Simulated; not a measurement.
# CH₄BBrO: one molecule under many settings

How do the results and run time of CH₄BBrO respond when the settings are drawn wide?

Computed with an electronic-structure code, Gaussian basis. Level: the settings change from run to run.

## Step 1: The molecule

The geometry comes from an earlier relaxation with PBE0-D4 in a triple-zeta def2 set; it is a stationary point, not always the lowest conformer.

SMILES `COBBr`, 8 atoms, charge 0, spin multiplicity 1.

Atoms are counted from 1 here; the program's logs count them from 0.

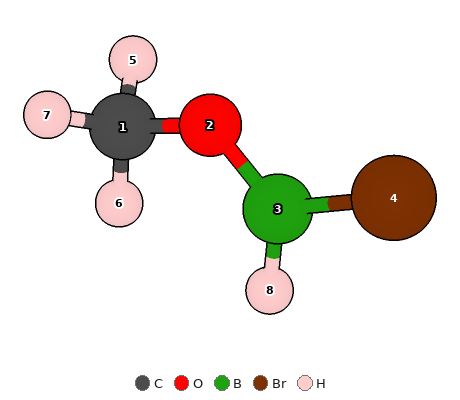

The geometry (carbon dark grey, oxygen red, boron green, bromine brown, hydrogen pink); atoms are numbered from 1 in the order of the file.

## Step 2: wB97M-V/aug-pcseg-2

Options: charge +1, multiplicity 2, atoms shaken by 0.08 Å, high accuracy, the search for lower states set to light.

in.yaml

```yaml
crystal:
  periodic: [false, false, false]
  atoms:
    - {symbol: C, position_ang: [0.516156, 1.032001, 0.074211]}
    - {symbol: O, position_ang: [0.400855, -0.176345, -0.681480]}
    - {symbol: B, position_ang: [-0.412471, -1.312549, -0.318842]}
    - {symbol: Br, position_ang: [-0.416200, -2.624798, -1.308630]}
    - {symbol: H, position_ang: [-0.275744, 1.848069, -0.235888]}
    - {symbol: H, position_ang: [-0.178522, 1.002916, 1.088991]}
    - {symbol: H, position_ang: [1.492979, 1.338191, 0.234769]}
    - {symbol: H, position_ang: [-0.900494, -1.273185, 0.920647]}
basis:
  gaussian: {orbitals: aug-pcseg-2}
total_charge: 1
magnetization: {spin_polarized: true, initial_magnetization: 1}
hamiltonian: {xc: {name: wB97M-V}}
accuracy: high
scf: {lower_state_search: light}
```

Started as:

```
$ dft run in.yaml --threads 2 --pin off --events-out ev --progress --plain --max-ram 32768MiB --backend cpu
```

Log (excerpt; [...] marks lines left out):

```text
Functional definition: wB97M-V
  name "wB97M-V"
  cite "Mardirossian & Head-Gordon, J. Chem. Phys. 144, 214110 (2016) doi:10.1063/1.4952647"
  cite "Becke, J. Chem. Phys. 107, 8554 (1997) doi:10.1063/1.475007"
  cite "Vydrov & Van Voorhis, J. Chem. Phys. 133, 244103 (2010) doi:10.1063/1.3521275"
  # Of w^i u^j: cxij and so on, Table III.
[...]
  gx(w, u) = 1 - cx + cx01*u + cx10*w
  gss(w, u) = css00 + css04*u^4 + css10*w + css20*w^2 + css43*w^4*u^3
  gos(w, u) = cos00 + cos10*w + (cos20 + cos21*u)*w^2 + (cos60 + cos61*u)*w^6
[...]
      + integral(e_c_pw_mod_opposite_spin*gos(b97_w_opposite, b97_u_opposite)) + vv10(b, c)
4303 factors; integrals over basis functions are off by at most 4.2e-9 eV
755 factors; integrals over basis functions are off by at most 2.1e-9 eV
[...]
mean field -73857.97071588 eV, -2714.2303610779 hartree, gradient 2.7e-8 eV, S^2 0.757707; 4 other end points of the search recorded, 0 dependent functions left out
reference -73857.97072338 eV, -2714.2303613536 hartree; 29, 28 occupied and 260, 261 virtual orbitals, 4303 factors
Total energy: -73857.97072338 eV, -2714.2303613536 hartree
```

Wall time 4.3 min (2 threads, shared host); peak memory 4.1 GiB.

⟨S²⟩ 0.758.

## Step 3: wPBEh/STO-3G

Set apart from the defaults: coordinates scaled by 1.05, a grid of angular degree 11, a point charge of 0.50 e beside it, the search for lower states set to full.

in.yaml

```yaml
crystal:
  periodic: [false, false, false]
  atoms:
    - {symbol: C, position_ang: [0.370279, 1.125173, 0.187377]}
    - {symbol: O, position_ang: [0.247213, -0.084827, -0.670511]}
    - {symbol: B, position_ang: [-0.380905, -1.248446, -0.218991]}
    - {symbol: Br, position_ang: [-0.486167, -2.821768, -1.473646]}
    - {symbol: H, position_ang: [-0.156888, 1.997590, -0.334982]}
    - {symbol: H, position_ang: [-0.097983, 0.954902, 1.220882]}
    - {symbol: H, position_ang: [1.481458, 1.376646, 0.304936]}
    - {symbol: H, position_ang: [-0.880406, -1.359223, 0.926344]}
basis:
  gaussian: {orbitals: STO-3G, final_grid: {core_spheres: 5, valence_spheres: 4, degree: 11}, point_charges: [{charge: 0.50, position_ang: [6.113, -0.520, 0.937]}]}
hamiltonian: {xc: {name: wPBEh}}
scf: {lower_state_search: full}
```

Launched as before.

Log (excerpt; [...] marks lines left out):

```text
Functional definition: wPBEh
  name "wPBEh"
  cite "Heyd, Scuseria & Ernzerhof, J. Chem. Phys. 118, 8207 (2003) doi:10.1063/1.1564060"
  cite "Krukau, Vydrov, Izmaylov & Scuseria, J. Chem. Phys. 125, 224106 (2006) doi:10.1063/1.2404663"
  cite "Heyd & Scuseria, J. Chem. Phys. 120, 7274 (2004) doi:10.1063/1.1668634"
  cite "Ernzerhof & Perdew, J. Chem. Phys. 109, 3313 (1998) doi:10.1063/1.476928"
  cite "Perdew, Burke & Ernzerhof, Phys. Rev. Lett. 77, 3865 (1996) doi:10.1103/PhysRevLett.77.3865"
  parent pbe
[...]
443 factors; integrals over basis functions are off by at most 5.9e-5 eV
64 factors; integrals over basis functions are off by at most 2.0e-7 eV
[...]
mean field -73048.18255442 eV, -2684.4711950386 hartree, gradient 1.3e-5 eV, S^2 0.000000; 0 other end points of the search recorded, 0 dependent functions left out
reference -73048.18259123 eV, -2684.4711963912 hartree; 29, 29 occupied and 8, 8 virtual orbitals, 443 factors
Total energy: -73048.18259123 eV, -2684.4711963912 hartree
```

Run time: 0.66 s. Hardware: 2 threads, shared host.

## Step 4: LC-wPBE/cc-pVTZ

This run has coordinates scaled by 0.92.

in.yaml

```yaml
crystal:
  periodic: [false, false, false]
  atoms:
    - {symbol: C, position_ang: [0.324435, 0.985866, 0.164178]}
    - {symbol: O, position_ang: [0.216606, -0.074325, -0.587495]}
    - {symbol: B, position_ang: [-0.333745, -1.093876, -0.191878]}
    - {symbol: Br, position_ang: [-0.425975, -2.472407, -1.291194]}
    - {symbol: H, position_ang: [-0.137464, 1.750269, -0.293508]}
    - {symbol: H, position_ang: [-0.085852, 0.836676, 1.069725]}
    - {symbol: H, position_ang: [1.298039, 1.206204, 0.267182]}
    - {symbol: H, position_ang: [-0.771404, -1.190939, 0.811654]}
basis:
  gaussian: {orbitals: cc-pVTZ}
hamiltonian: {xc: {name: LC-wPBE}}
output: {forces: true}
```

The command is unchanged.

Log (excerpt; [...] marks lines left out):

```text
Functional definition: LC-wPBE
  name "LC-wPBE"
  cite "Vydrov & Scuseria, J. Chem. Phys. 125, 234109 (2006) doi:10.1063/1.2409292"
  cite "Heyd & Scuseria, J. Chem. Phys. 120, 7274 (2004) doi:10.1063/1.1668634"
  cite "Ernzerhof & Perdew, J. Chem. Phys. 109, 3313 (1998) doi:10.1063/1.476928"
  cite "Perdew, Burke & Ernzerhof, Phys. Rev. Lett. 77, 3865 (1996) doi:10.1103/PhysRevLett.77.3865"
  parent pbe
[...]
1157 factors; their error is unknown
337 factors; integrals over basis functions are off by at most 3.0e-5 eV
[...]
mean field -73862.71909092 eV, -2714.4048606421 hartree, gradient 2.0e-5 eV, S^2 0.000000; 0 other end points of the search recorded, 0 dependent functions left out
[...]
reference -73862.71909093 eV, -2714.4048606424 hartree; 29, 29 occupied and 160, 160 virtual orbitals, 1157 factors
Total energy: -73862.71909093 eV, -2714.4048606424 hartree
Atom 0 at     0.324435     0.985866     0.164178 Å, force     0.307253     1.437493     0.617410 eV/Å
Atom 1 at     0.216606    -0.074325    -0.587495 Å, force     2.631716     1.784580    -4.872100 eV/Å
Atom 2 at    -0.333745    -1.093876    -0.191878 Å, force    -1.927585    -3.357369     1.593223 eV/Å
Atom 3 at    -0.425975    -2.472407    -1.291194 Å, force    -0.352635    -3.650743    -2.640422 eV/Å
Atom 4 at    -0.137464     1.750269    -0.293508 Å, force    -1.679389     3.164125    -1.527274 eV/Å
Atom 5 at    -0.085852     0.836676     1.069725 Å, force    -1.500495    -0.347626     3.502537 eV/Å
Atom 6 at     1.298039     1.206204     0.267182 Å, force     3.683351     1.132844     0.568766 eV/Å
Atom 7 at    -0.771404    -1.190939     0.811654 Å, force    -1.162216    -0.163303     2.757859 eV/Å
Dipole moment:     0.068522     0.469602     0.280971 e Å
```

It took 5.5 s on 2 threads, shared host.

Largest force 5.818 eV/Å, dipole 2.65 D.

## Step 5: wPBEh/aug-pcseg-2

This run has atoms shaken by 0.08 Å.

in.yaml

```yaml
crystal:
  periodic: [false, false, false]
  atoms:
    - {symbol: C, position_ang: [0.282673, 1.087046, 0.222512]}
    - {symbol: O, position_ang: [0.450890, -0.211533, -0.551366]}
    - {symbol: B, position_ang: [-0.423124, -1.243688, -0.157030]}
    - {symbol: Br, position_ang: [-0.555107, -2.689011, -1.523703]}
    - {symbol: H, position_ang: [-0.138024, 1.787524, -0.296121]}
    - {symbol: H, position_ang: [-0.119632, 0.900954, 1.265927]}
    - {symbol: H, position_ang: [1.231410, 1.320603, 0.405967]}
    - {symbol: H, position_ang: [-0.817153, -1.229985, 1.019280]}
basis:
  gaussian: {orbitals: aug-pcseg-2}
hamiltonian: {xc: {name: wPBEh}}
output: {forces: true}
```

Same command.

Log (excerpt; [...] marks lines left out):

```text
Functional definition: wPBEh
  name "wPBEh"
  cite "Heyd, Scuseria & Ernzerhof, J. Chem. Phys. 118, 8207 (2003) doi:10.1063/1.1564060"
  cite "Krukau, Vydrov, Izmaylov & Scuseria, J. Chem. Phys. 125, 224106 (2006) doi:10.1063/1.2404663"
  cite "Heyd & Scuseria, J. Chem. Phys. 120, 7274 (2004) doi:10.1063/1.1668634"
  cite "Ernzerhof & Perdew, J. Chem. Phys. 109, 3313 (1998) doi:10.1063/1.476928"
  cite "Perdew, Burke & Ernzerhof, Phys. Rev. Lett. 77, 3865 (1996) doi:10.1103/PhysRevLett.77.3865"
  parent pbe
[...]
1309 factors; their error is unknown
150 factors; integrals over basis functions are off by at most 2.5e-6 eV
[...]
mean field -73862.54301733 eV, -2714.3983900571 hartree, gradient 2.0e-5 eV, S^2 0.000000; 0 other end points of the search recorded, 0 dependent functions left out
[...]
reference -73862.54307498 eV, -2714.3983921757 hartree; 29, 29 occupied and 260, 260 virtual orbitals, 1309 factors
Total energy: -73862.54307498 eV, -2714.3983921757 hartree
Atom 0 at     0.282673     1.087046     0.222512 Å, force     0.311210    -6.986461     3.256390 eV/Å
Atom 1 at     0.450890    -0.211533    -0.551366 Å, force    -2.959002     0.182165     1.537557 eV/Å
Atom 2 at    -0.423124    -1.243688    -0.157030 Å, force     2.236139     1.220664    -0.587209 eV/Å
Atom 3 at    -0.555107    -2.689011    -1.523703 Å, force    -0.157631     0.762922     1.099655 eV/Å
Atom 4 at    -0.138024     1.787524    -0.296121 Å, force    -3.017705     3.700364    -3.185998 eV/Å
Atom 5 at    -0.119632     0.900954     1.265927 Å, force    -0.248312     0.144525    -1.478301 eV/Å
Atom 6 at     1.231410     1.320603     0.405967 Å, force     4.056241     1.354952     0.584537 eV/Å
Atom 7 at    -0.817153    -1.229985     1.019280 Å, force    -0.220940    -0.379131    -1.226630 eV/Å
Dipole moment:    -0.028521     0.523828     0.375353 e Å
```

Wall time 19 s (2 threads, shared host); peak memory 1 GiB.

Largest force 7.714 eV/Å, dipole 3.10 D.

## Step 6: B97M-V/cc-pVTZ-DK

This run has charge -1, multiplicity 2, coordinates scaled by 1.25, density fitting with cc-pVTZ-jkfit, a grid of angular degree 47, high accuracy.

in.yaml

```yaml
crystal:
  periodic: [false, false, false]
  atoms:
    - {symbol: C, position_ang: [0.440808, 1.339492, 0.223068]}
    - {symbol: O, position_ang: [0.294302, -0.100985, -0.798227]}
    - {symbol: B, position_ang: [-0.453458, -1.486245, -0.260704]}
    - {symbol: Br, position_ang: [-0.578771, -3.359248, -1.754340]}
    - {symbol: H, position_ang: [-0.186771, 2.378083, -0.398788]}
    - {symbol: H, position_ang: [-0.116646, 1.136789, 1.453430]}
    - {symbol: H, position_ang: [1.763640, 1.638864, 0.363019]}
    - {symbol: H, position_ang: [-1.048103, -1.618123, 1.102790]}
basis:
  gaussian: {orbitals: cc-pVTZ-DK, fitting: {mean_field: cc-pVTZ-jkfit}, final_grid: {core_spheres: 20, valence_spheres: 16, degree: 47}}
total_charge: -1
magnetization: {spin_polarized: true, initial_magnetization: 1}
hamiltonian: {xc: {name: B97M-V}}
accuracy: high
```

The command is unchanged.

Log (excerpt; [...] marks lines left out):

```text
Functional definition: B97M-V
  name "B97M-V"
  cite "Mardirossian & Head-Gordon, J. Chem. Phys. 142, 074111 (2015) doi:10.1063/1.4907719"
  cite "Becke, J. Chem. Phys. 107, 8554 (1997) doi:10.1063/1.475007"
  cite "Vydrov & Van Voorhis, J. Chem. Phys. 133, 244103 (2010) doi:10.1063/1.3521275"
  # Of w^i u^j: cxij and so on, Table III.
[...]
  gx(w, u) = cx00 + cx01*u + cx02*u^2 + (cx10 + cx11*u)*w
  gss(w, u) = css00 + css02*u^2 + css10*w + (css32*w^3 + css42*w^4)*u^2
  gos(w, u) = cos00 + cos01*u + cos03*u^3 + cos10*w + cos32*w^3*u^2
[...]
      + integral(e_c_pw_mod_opposite_spin*gos(b97_w_opposite, b97_u_opposite)) + vv10(b, c)
564 factors; integrals over basis functions are off by at most 7.5e-1 eV
[...]
mean field -74728.30247630 eV, -2746.2144633413 hartree, gradient 2.0e-8 eV, S^2 0.757741; 4 other end points of the search recorded, 0 dependent functions left out
reference -74728.30248233 eV, -2746.2144635629 hartree; 30, 29 occupied and 159, 160 virtual orbitals, 564 factors
Total energy: -74728.30248233 eV, -2746.2144635629 hartree
Relativity: scalar
```

Run time: 47 s. Hardware: 2 threads, shared host.

⟨S²⟩ 0.758.

(Part 1 of 2 ends here.)
